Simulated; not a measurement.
# MnS in P6_3mc, not its usual structure: which magnetic order is lowest

Does MnS in P6_3mc, not its usual structure prefer parallel or opposed moments?

Program: an electronic-structure code. Level of theory: PBEsol with U = 4 eV on Mn d; plane-wave spin-polarised DFT, collinear, default PAW files, self-consistent single point. Results are calculated unless marked as measured.

In doubt: warnings of the run leave room for a lower electronic state (step 2), so energies may not be the lowest and differences between runs may mislead.

### 1. Set-up

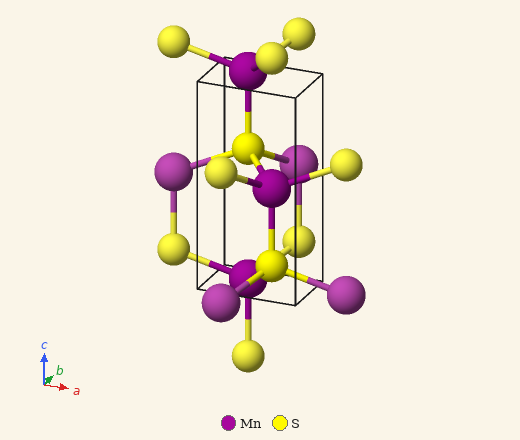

The starting structure, seen slightly off an axis (manganese purple, sulfur yellow). Some periodic images of atoms are drawn too.

### 2. Run 1 (ferro ++)

A self-consistent run from these starting moments shows which magnetic state they lead to.

All moments start parallel, the simplest order.

input.yaml reads:

```yaml
crystal:
  lattice:
    - [3.9535769233, 0.0, 0.0]
    - [-1.9767884617, 3.4238980514, 0.0]
    - [0.0, 0.0, 6.34252886]
  atoms:
    - { symbol: Mn, position: [0.33333333, 0.66666667, 0.99884467], spin: 4.5 }
    - { symbol: Mn, position: [0.66666667, 0.33333333, 0.49886144], spin: 4.5 }
    - { symbol: S, position: [0.66666667, 0.33333333, 0.1261543] }
    - { symbol: S, position: [0.33333333, 0.66666667, 0.6261406] }
magnetization:
  spin_polarized: true
kpoints:
  mp_grid: { grid: [8, 8, 4] }
hamiltonian:
  xc: pbesol
  hubbard: { sites: [{ species: Mn, l: d, u_eff: 4.0 }] }
scf:
  occupations: { method: fermi_dirac, width: 0.1 }
checkpoint:
  write: ground.run
  compress: false
  write_wavefunctions: false
  write_every: 100000
```

Launch:

```
$ dft run input.yaml --threads 4 --pin off --max-ram 8192MiB --backend cpu --events-out ev --progress --plain --runs-dir out
```

Numbers of over 12 decimals in the logs are rounded to 6 here.

Output:

```text
Warning: the atoms were moved onto the symmetric positions of the space group found under crystal.symmetry.tolerance 1.0e-5 (fractional; no operation is sought that the atoms, as they stand in a round, miss by more than twice it, and no atom is moved by as much as it), and the run uses the moved positions. Before a round's move an operation carried an atom to 1.06e-4 Å from where it should land, the largest such dist [...]
Mn: projections on atomic orbitals take those of the free atom [Ne] 3s2 3p6 3d5 4s2, of charge +0.00 (hamiltonian.pseudopotentials.projection_atoms); the dataset's partial waves leave at most 9.0e-7 of an orbital's norm unspanned inside its sphere
S: projections on atomic orbitals take those of the free atom [Ne] 3s2 3p4, of charge +0.00 (hamiltonian.pseudopotentials.projection_atoms); the dataset's partial waves leave at most 1.6e-7 of an orbital's norm unspanned inside its sphere
Engine: dft, aarch64-unknown-linux-gnu
Pseudopotentials: kind: paw
Pseudopotential: Mn, paw, valence charge 15, recommended cutoff 420 eV (normal), Mn.paw
Pseudopotential: S, paw, valence charge 6, recommended cutoff 420 eV (normal), S.paw
Functional definition: PBEsol
  exchange = pbesol_x
  correlation = pbesol_c
Crystal: 4 atoms, lattice volume = 85.857 Å³
Basis set: ecut = 420 eV, 1725 PW (Γ)
Bands: 31, of which v1, the nominal top of the filled ones, is band 21 counted from 1 (20 counted from 0)
Symmetry: 12 space group operations
Space group: P63mc (ITA 186), of the structure as read, at distance tolerance 4.4e-5 Å
Magnetic group: BNS 186.203 (UNI 1433), of the structure as read, at distance tolerance 4.4e-5 Å
k-points: 30 of 256 (time reversal used)
Non-local potential: Mn, projectors of the file, l = 0: 3, l = 1: 2, l = 2: 3, l = 3: 1
Non-local potential: S, projectors of the file, l = 0: 2, l = 1: 2, l = 2: 2
PAW form: soft (Blöchl's): semilocal exchange-correlation on the pseudo side does not see the compensation charge
PAW frozen core: Mn, regenerated for the run's functional, and the local potential with it (the file was generated under x = pbe(κ = 0.804, μ = 0.219515), c = pbe(β = 0.066725))
PAW frozen core: S, regenerated for the run's functional, and the local potential with it (the file was generated under x = pbe(κ = 0.804, μ = 0.219515), c = pbe(β = 0.066725))
PAW one-centre angular grid: Mn, 590 points (default); XC on 64 Gauss nodes
PAW one-centre angular grid: S, 110 points (default); XC on 64 Gauss nodes
Initial density: superposition of atomic densities (chi_scale 0.1, normalization cell, long waves kept (reshape's long-wave potential 0.00 eV rms))
Starting moments: Σ|m| = 9 μB on 2 of 4 sites
Initial wavefunctions: pseudopotential atomic-orbital guess
Functional: x = pbesol(κ = 0.804, μ = 0.123457), c = pbesol(β = 0.046)
SCF iter   1: F=—  HF=-9507.332219 eV  |F-HF|=—  |Δ(HF+E_count)|=         —  Δρ=5.23e-2 (↑5.23e-2 ↓2.69e-2)  dr2=3.93e0  dr2_m=3.59e-1  M=9.996 μB ∫|m|=9.996 μB  β_m=1.00  ethr=3.10e-3  ⟨swp⟩=5.5  Hψ=7221  notcnv=0
preconditioner: auto → Resta (q_TF=auto, 2.422 Å⁻¹)  ε∞=5.7  [insulator: Δε(μ)=0.734 eV  Ē_g=9.435 eV  σ=0.100 eV  W_gap=0.92  n_scr=22 (ndim 8)  ℏωp=20.4 eV  f_vac=0.002  D(μ)=0.04/eV (n_scr^D=0)  ε∞_Penn≈5.7]
spin=Collinear: Resta preconditioning applied to the charge; magnetization (m = ρ↑ − ρ↓) channel mixes plain (no charge-response kernel on spin).
SCF iter   2: F=—  HF=-9506.994964 eV  |F-HF|=—  |Δ(HF+E_count)|=   3.37e-1  Δρ=1.81e-2 (↑1.81e-2 ↓1.27e-2)  dr2=8.69e-1  dr2_m=2.12e-2  M=10.000 μB ∫|m|=10.000 μB  β_m=1.00  ethr=3.10e-3  ⟨swp⟩=3.0  Hψ=4184  notcnv=0  defer=64
SCF iter   3: F=—  HF=-9507.023243 eV  |F-HF|=—  |Δ(HF+E_count)|=   2.83e-2  Δρ=7.94e-3 (↑7.94e-3 ↓6.43e-3)  dr2=1.97e-1  dr2_m=4.87e-3  M=10.000 μB ∫|m|=10.000 μB  β_m=1.00  ethr=2.07e-3  ⟨swp⟩=2.2  Hψ=2748  notcnv=0  defer=64
SCF iter   4: F=—  HF=-9507.096500 eV  |F-HF|=—  |Δ(HF+E_count)|=   7.33e-2  Δρ=3.61e-3 (↑3.61e-3 ↓2.10e-3)  dr2=1.72e-2  dr2_m=1.22e-3  M=10.000 μB ∫|m|=10.000 μB  β_m=1.00  ethr=4.70e-4  ⟨swp⟩=2.2  Hψ=3264  notcnv=0  defer=55
SCF iter   5: F=—  HF=-9507.149235 eV  |F-HF|=—  |Δ(HF+E_count)|=   5.27e-2  Δρ=1.43e-3 (↑1.43e-3 ↓1.40e-3)  dr2=4.32e-3  dr2_m=1.75e-4  M=10.000 μB ∫|m|=10.000 μB  β_m=1.00  ethr=4.11e-5  ⟨swp⟩=2.5  Hψ=3112  notcnv=0  defer=55
SCF iter   6: F=—  HF=-9507.169606 eV  |F-HF|=—  |Δ(HF+E_count)|=   2.04e-2  Δρ=7.20e-4 (↑7.20e-4 ↓4.70e-4)  dr2=6.08e-4  dr2_m=2.34e-5  M=10.000 μB ∫|m|=10.000 μB  β_m=1.00  ethr=1.03e-5  ⟨swp⟩=2.2  Hψ=2445  notcnv=0  defer=55
SCF iter   7: F=—  HF=-9507.179903 eV  |F-HF|=—  |Δ(HF+E_count)|=   1.03e-2  Δρ=2.21e-4 (↑2.10e-4 ↓2.21e-4)  dr2=1.06e-4  dr2_m=7.55e-6  M=10.000 μB ∫|m|=10.000 μB  β_m=0.30  ethr=1.45e-6  ⟨swp⟩=2.5  Hψ=3288  notcnv=0  defer=55
Mixer restart at iter 7: flushing history
spin-set hold released at iteration 7 (site moments contracting): the magnetisation degrees of freedom join the quasi-Newton model from the next iteration; the mixer history was flushed
SCF iter   8: F=—  HF=-9507.184828 eV  |F-HF|=—  |Δ(HF+E_count)|=   4.92e-3  Δρ=1.99e-4 (↑1.74e-4 ↓1.99e-4)  dr2=7.67e-5  dr2_m=1.84e-6  M=10.000 μB ∫|m|=10.000 μB  β_m=0.65  ethr=2.53e-7  ⟨swp⟩=2.0  Hψ=2746  notcnv=0  defer=55
SCF iter   9: F=—  HF=-9507.189730 eV  |F-HF|=—  |Δ(HF+E_count)|=   4.90e-3  Δρ=2.60e-4 (↑2.60e-4 ↓6.61e-5)  dr2=5.19e-5  dr2_m=9.39e-6  M=10.000 μB ∫|m|=10.000 μB  β_m=0.55  ethr=1.83e-7  ⟨swp⟩=2.0  Hψ=3107  notcnv=0  defer=55
SCF iter  10: F=—  HF=-9507.189713 eV  |F-HF|=—  |Δ(HF+E_count)|=   1.67e-5  Δρ=3.63e-5 (↑3.63e-5 ↓3.45e-5)  dr2=3.74e-6  dr2_m=4.89e-7  M=10.000 μB ∫|m|=10.000 μB  β_m=0.78  ethr=1.24e-7  ⟨swp⟩=2.2  Hψ=3015  notcnv=0  defer=55
SCF iter  11: F=—  HF=-9507.189719 eV  |F-HF|=—  |Δ(HF+E_count)|=   5.63e-6  Δρ=2.19e-5 (↑2.19e-5 ↓1.47e-5)  dr2=1.30e-6  dr2_m=7.24e-8  M=10.000 μB ∫|m|=10.000 μB  β_m=0.89  ethr=8.90e-9  ⟨swp⟩=2.1  Hψ=2360  notcnv=0  defer=55
SCF iter  12: F=-9507.189721 eV  HF=-9507.189721 eV  |F-HF|=1.34e-7  |Δ(HF+E_count)|=   2.32e-6  Δρ=4.16e-6 (↑4.16e-6 ↓4.08e-6)  dr2=9.80e-8  dr2_m=1.80e-9  M=10.000 μB ∫|m|=10.000 μB  ethr=2.38e-10  ⟨swp⟩=1.3  Hψ=4693  notcnv=0
SCF 1 converged in 12 iterations: F = -9507.189721 eV  dr2 = 9.80e-8
  greatest PAW one-centre occupation: 1.003 electrons in one spin orbital (limit 2), on the Mn atom at site 1 (counted from 0), in its partial waves of l = 1
WARN: an SCF from antiferromagnetic starting moments (-4.52, 4.52, 0.00, 0.00 Bohr magnetons, atom by atom) was not made, by what the run has read of turns of its moments that order reads lower: the deck asks for what bars it, or types moments that do (magnetization.spin_polarized, in the input reference, names some of the keys), or the run goes by scf.lower_state_search: light, the default, which as a rule tries one only behind a close that has lost an order of both signs, or on which an open d or half-filled 4f shell of a PAW file has lost a moment that was set nearer to Hund's than to what is left; [rest of the remark cut]
SCF converged after 12 iterations
Magnetization: 10.0000 μB (26.0000 up, 16.0000 down)
Absolute magnetization: 10.0000 μB (∫|ρ↑−ρ↓|, with the PAW one-centre terms)
Spin contamination: 0.0275 ħ² per cell (⟨S²⟩ above its minimum at these occupations)
Per-site moments (μB) at R_I (Å): [(4.286020, 0.975107), (4.286020, 0.975107), (0.052031, 0.975107), (0.052031, 0.975107)]
Free energy (F): -9507.189721 eV
Harris-Foulkes:  -9507.189721 eV  (|F-HF|=1.34e-7)
Internal energy: -9507.189669 eV  (E = F + TS)
E sigma→0 (E₀):  -9507.189695 eV
Entropy (-TS):   -0.000052 eV (-0.013 meV/atom)
Fermi energy:    8.082451 eV
--- Per-component energies (eV) ---
  E_band       = -729.375827
  E_kinetic    = 809.975639
  E_local      = -5554.015242  (includes V_loc(G=0)·N_el)
  E_nonlocal   = 563.677555
  E_hartree    = 2273.689763
  E_xc         = -412.476769
  E_vxc        = -457.545473  (∫ρ·V_xc dr)
  E_hubbard    = 1.171510  (on-site DFT+U / exact-exchange correction)
  E_vhub       = -18.643837  (the Hubbard potential's part of the band-sum identity)
  E_paw        = -3720.193091  (= ΣΔE_a)
  E_vpaw       = -620.197637  (= ΣTr[D̂ρ^β])
  E_aug_tail   = -0.000017  (compensation charges beyond the density's cutoff)
  E_ewald      = -3469.482217
  E_core_change = 0.463199  (= ΣΔE_core)
  E_smearing   = -0.000052  (= −TS)
  E_closure    = -0.000000  (closes the sum)
  Σ components = -9507.189721   (vs F -9507.189721, Δ=0.00e0)
Occupation matrices written to <dir>
```

Run time: 5.3 s. Hardware: 4 threads of Arm Neoverse V1, shared host; peak memory 0.43 GiB; 19 s of CPU time.

The column dr2 measures how far the density is from self-consistency, as an energy; F and HF (Harris–Foulkes) agree once it is small.

Site moment by atom:

| atom | site moment (μB) |
| --- | --- |
| Mn1 | 4.29 |
| Mn2 | 4.29 |
| S3 | 0.05 |
| S4 | 0.05 |

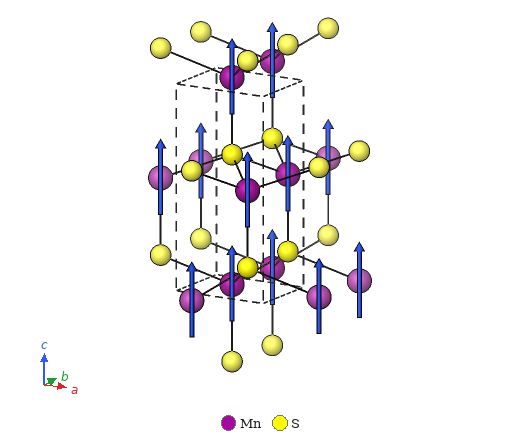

Site moment as arrows, the longest 4.29 μB. Up and down stand for the sign. Arrows give size and sign along the axis of quantisation, drawn up and down the page. 1×2×1 cells are drawn. Some periodic images of atoms are drawn too.

The run ends ferromagnetic, with moments up to 4.29 μB.

### 3. Order 2, typed as antiferro +−

Now an order with opposed moments, at the same cutoff and smearing.

To compare like with like, the orbital state of the lowest run so far is carried over.

input.yaml reads:

```yaml
crystal:
  lattice:
    - [3.9535769233, 0.0, 0.0]
    - [-1.9767884617, 3.4238980514, 0.0]
    - [0.0, 0.0, 6.34252886]
  atoms:
    - { symbol: Mn, position: [0.33333333, 0.66666667, 0.99884467], spin: 4.5 }
    - { symbol: Mn, position: [0.66666667, 0.33333333, 0.49886144], spin: -4.5 }
    - { symbol: S, position: [0.66666667, 0.33333333, 0.1261543] }
    - { symbol: S, position: [0.33333333, 0.66666667, 0.6261406] }
magnetization:
  spin_polarized: true
kpoints:
  mp_grid: { grid: [8, 8, 4] }
hamiltonian:
  xc: pbesol
  hubbard:
    occupation_matrices:
      a0_more:
        matrix:
          - [0.9914, 0.0, 0.0, 0.0, 0.0]
          - [0.0, 0.9944, 0.0, 0.0, -0.0019]
          - [0.0, 0.0, 0.9944, -0.0019, 0.0]
          - [0.0, 0.0, -0.0019, 0.9936, 0.0]
          - [0.0, -0.0019, 0.0, 0.0, 0.9936]
      a0_less:
        matrix:
          - [0.0807, 0.0, 0.0, 0.0, 0.0]
          - [0.0, 0.0427, 0.0, 0.0, 0.0225]
          - [0.0, 0.0, 0.0427, 0.0225, 0.0]
          - [0.0, 0.0, 0.0225, 0.0566, 0.0]
          - [0.0, 0.0225, 0.0, 0.0, 0.0566]
      a1_more:
        matrix:
          - [0.9914, 0.0, 0.0, 0.0, 0.0]
          - [0.0, 0.9944, 0.0, 0.0, 0.0019]
          - [0.0, 0.0, 0.9944, 0.0019, 0.0]
          - [0.0, 0.0, 0.0019, 0.9936, 0.0]
          - [0.0, 0.0019, 0.0, 0.0, 0.9936]
      a1_less:
        matrix:
          - [0.0807, 0.0, 0.0, 0.0, 0.0]
          - [0.0, 0.0427, 0.0, 0.0, -0.0225]
          - [0.0, 0.0, 0.0427, -0.0225, 0.0]
          - [0.0, 0.0, -0.0225, 0.0566, 0.0]
          - [0.0, -0.0225, 0.0, 0.0, 0.0566]
    sites:
      - { site: 0, l: d, u_eff: 4.0, starting_ns: [{ spin: up, occupation_matrix: a0_more }, { spin: down, occupation_matrix: a0_less }] }
      - { site: 1, l: d, u_eff: 4.0, starting_ns: [{ spin: up, occupation_matrix: a1_less }, { spin: down, occupation_matrix: a1_more }] }
scf:
  occupations: { method: fermi_dirac, width: 0.1 }
  lower_state_search: "off"
checkpoint:
  write: ground.run
  compress: false
  write_wavefunctions: false
  write_every: 100000
```

Output:

```text
[...]
Crystal: 4 atoms, lattice volume = 85.857 Å³
Basis set: ecut = 420 eV, 1725 PW (Γ)
Bands: 31, of which v1, the nominal top of the filled ones, is band 21 counted from 1 (20 counted from 0)
Symmetry: 6 space group operations
[...]
k-points: 35 of 256 (time reversal used)
[...]
Starting moments: Σ|m| = 9 μB on 2 of 4 sites
[...]
SCF iter   1: F=—  HF=-9507.661509 eV  |F-HF|=—  |Δ(HF+E_count)|=         —  Δρ=4.18e-2 (↑4.18e-2 ↓4.18e-2)  dr2=4.58e0  dr2_m=2.38e-1  M=-0.000 μB ∫|m|=9.351 μB  β_m=1.00  ethr=3.10e-3  ⟨swp⟩=5.2  Hψ=8505  notcnv=0
[...]
SCF iter  13: F=-9507.341356 eV  HF=-9507.341356 eV  |F-HF|=1.20e-8  |Δ(HF+E_count)|=   1.90e-7  Δρ=2.69e-6 (↑2.69e-6 ↓2.66e-6)  dr2=1.59e-8  dr2_m=9.72e-10  M=0.000 μB ∫|m|=9.670 μB  ethr=2.38e-10  ⟨swp⟩=2.0  Hψ=3920  notcnv=0
SCF 1 converged in 13 iterations: F = -9507.341356 eV  dr2 = 1.59e-8
[...]
SCF converged after 13 iterations
Magnetization: 0.0000 μB (21.0000 up, 21.0000 down)
Absolute magnetization: 9.6707 μB (∫|ρ↑−ρ↓|, with the PAW one-centre terms)
[...]
Per-site moments (μB) at R_I (Å): [(4.229202, 0.975103), (-4.229194, 0.975111), (0.018765, 0.975111), (-0.018778, 0.975103)]
Free energy (F): -9507.341356 eV
[...]
Internal energy: -9507.341354 eV  (E = F + TS)
E sigma→0 (E₀):  -9507.341355 eV
Entropy (-TS):   -0.000002 eV (-0.000 meV/atom)
Fermi energy:    7.921428 eV
[...]
--- Specified on-site occupations, and those of the state reported ---
  electrons in the specified blocks: 10.4934 specified, 10.5571 found
  site 1 (l=d) ↑: largest change of an orbital's occupation 0.0140; electrons 0.2793 specified, 0.3184 found; spectral distance 0.0188
  site 0 (l=d) ↓: largest change of an orbital's occupation 0.0140; electrons 0.2793 specified, 0.3184 found; spectral distance 0.0188
[...]
Occupation matrices written to <dir>
```

Elapsed: 5.9 s, on 4 threads; peak memory 0.46 GiB.

Site moment by atom:

| atom | site moment (μB) |
| --- | --- |
| Mn1 | 4.23 |
| Mn2 | -4.23 |
| S3 | 0.02 |
| S4 | -0.02 |

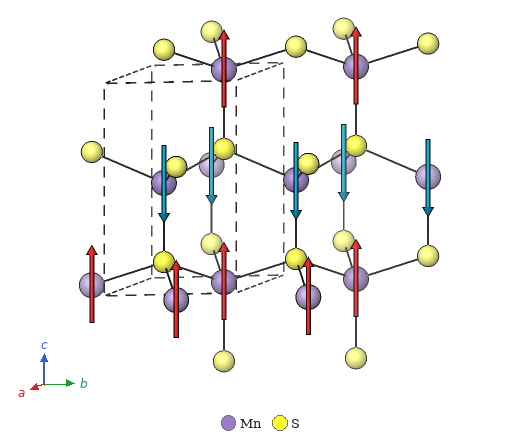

Site moment as arrows, the longest 4.23 μB. Up and down stand for the sign. Arrows give size and sign along the axis of quantisation, drawn up and down the page. The two directions have two colours. 1×2×1 cells are drawn. Some periodic images of atoms are drawn too.

The run ends antiferromagnetic, with moments up to 4.23 μB, 37.9 meV an atom below the first run in free energy.

### 4. Run 3 (antiferro q=(0,1/2,0) +−+−)

Wavevectors q are in fractions of the reciprocal vectors of the first cell as typed.

To compare like with like, the orbital state of the lowest run so far is carried over.

This order needs a doubled cell of 8 atoms.

input.yaml reads:

```yaml
crystal:
  lattice:
    - [3.9535769233, 0.0, 0.0]
    - [-3.9535769234, 6.8477961028, 0.0]
    - [0.0, 0.0, 6.34252886]
  atoms:
    - { symbol: Mn, position: [0.33333333, 0.333333335, 0.99884467], spin: 4.5 }
    - { symbol: Mn, position: [0.33333333, 0.833333335, 0.99884467], spin: -4.5 }
    - { symbol: Mn, position: [0.66666667, 0.166666665, 0.49886144], spin: 4.5 }
    - { symbol: Mn, position: [0.66666667, 0.666666665, 0.49886144], spin: -4.5 }
    - { symbol: S, position: [0.66666667, 0.166666665, 0.1261543] }
    - { symbol: S, position: [0.66666667, 0.666666665, 0.1261543] }
    - { symbol: S, position: [0.33333333, 0.333333335, 0.6261406] }
    - { symbol: S, position: [0.33333333, 0.833333335, 0.6261406] }
magnetization:
  spin_polarized: true
kpoints:
  mp_grid: { grid: [8, 4, 4] }
hamiltonian:
  xc: pbesol
  hubbard:
    occupation_matrices:
      a0_more:
        matrix:
          - [0.9881, 0.0, 0.0, 0.0, 0.0]
          - [0.0, 0.9934, 0.0, 0.0, -0.0022]
          - [0.0, 0.0, 0.9934, -0.0022, 0.0]
          - [0.0, 0.0, -0.0022, 0.9927, 0.0]
          - [0.0, -0.0022, 0.0, 0.0, 0.9927]
      a0_less:
        matrix:
          - [0.0947, 0.0, 0.0, 0.0, 0.0]
          - [0.0, 0.0509, 0.0, 0.0, 0.0235]
          - [0.0, 0.0, 0.0509, 0.0235, 0.0]
          - [0.0, 0.0, 0.0235, 0.061, 0.0]
          - [0.0, 0.0235, 0.0, 0.0, 0.061]
      a1_more:
        matrix:
          - [0.9881, 0.0, 0.0, 0.0, 0.0]
          - [0.0, 0.9934, 0.0, 0.0, 0.0022]
          - [0.0, 0.0, 0.9934, 0.0022, 0.0]
          - [0.0, 0.0, 0.0022, 0.9927, 0.0]
          - [0.0, 0.0022, 0.0, 0.0, 0.9927]
      a1_less:
        matrix:
          - [0.0947, 0.0, 0.0, 0.0, 0.0]
          - [0.0, 0.0509, 0.0, 0.0, -0.0235]
          - [0.0, 0.0, 0.0509, -0.0235, 0.0]
          - [0.0, 0.0, -0.0235, 0.061, 0.0]
          - [0.0, -0.0235, 0.0, 0.0, 0.061]
    sites:
      - { site: 0, l: d, u_eff: 4.0, starting_ns: [{ spin: up, occupation_matrix: a0_more }, { spin: down, occupation_matrix: a0_less }] }
      - { site: 1, l: d, u_eff: 4.0, starting_ns: [{ spin: up, occupation_matrix: a0_less }, { spin: down, occupation_matrix: a0_more }] }
      - { site: 2, l: d, u_eff: 4.0, starting_ns: [{ spin: up, occupation_matrix: a1_more }, { spin: down, occupation_matrix: a1_less }] }
      - { site: 3, l: d, u_eff: 4.0, starting_ns: [{ spin: up, occupation_matrix: a1_less }, { spin: down, occupation_matrix: a1_more }] }
scf:
  occupations: { method: fermi_dirac, width: 0.1 }
  lower_state_search: "off"
checkpoint:
  write: ground.run
  compress: false
  write_wavefunctions: false
  write_every: 100000
```

Output:

```text
[...]
Crystal: 8 atoms, lattice volume = 171.713 Å³
Basis set: ecut = 420 eV, 3379 PW (Γ)
Bands: 62, of which v1, the nominal top of the filled ones, is band 42 counted from 1 (41 counted from 0)
Symmetry: 4 space group operations
[...]
k-points: 39 of 128 (time reversal used)
[...]
Starting moments: Σ|m| = 18 μB on 4 of 8 sites
[...]
Free energy (F): -19014.688526 eV
[...]
Internal energy: -19014.688523 eV  (E = F + TS)
E sigma→0 (E₀):  -19014.688525 eV
Entropy (-TS):   -0.000003 eV (-0.000 meV/atom)
Fermi energy:    7.944738 eV
[...]
--- Specified on-site occupations, and those of the state reported ---
  electrons in the specified blocks: 21.1152 specified, 21.1135 found
[...]
Occupation matrices written to <dir>
[key lines of the parts left out:]
SCF converged after 13 iterations
Magnetization: 0.0000 μB (42.0000 up, 42.0000 down)
```

Run time: 13 s. Hardware: 4 threads; peak memory 0.91 GiB; 50 s of CPU time.

Site moment by atom:

| atom | site moment (μB) |
| --- | --- |
| Mn1 | 4.23 |
| Mn2 | -4.23 |
| Mn3 | 4.23 |
| Mn4 | -4.23 |
| S5 | 0.02 |
| S6 | -0.02 |
| S7 | 0.02 |
| S8 | -0.02 |

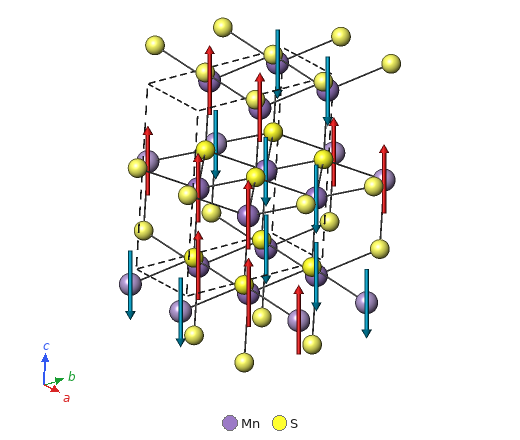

Site moment as arrows, the longest 4.23 μB. Up and down stand for the sign. Arrows give size and sign along the axis of quantisation, drawn up and down the page. The two directions have two colours. 2×1×1 cells are drawn. Some periodic images of atoms are drawn too.

The run ends antiferromagnetic, with moments up to 4.23 μB, 38.6 meV an atom below the first run in free energy.

[end of part 1 of 2]

[Logs and program files are shortened in this print: banners, set-up blocks, solver, clock and traceback lines can be left out without a mark of their own.]

[Logs are printed without paths, hosts, clocks, repeated set-up lines and the standing remarks that a program may print on its own settings, such as how far it seeks lower states.]

[Hosts, paths, dates, database ids (printed as entryN), source tags and the programs' standing remarks are cut or masked in the printed files.]

[Where a cell is said to come from a database of computed structures, the database is the Materials Project.]
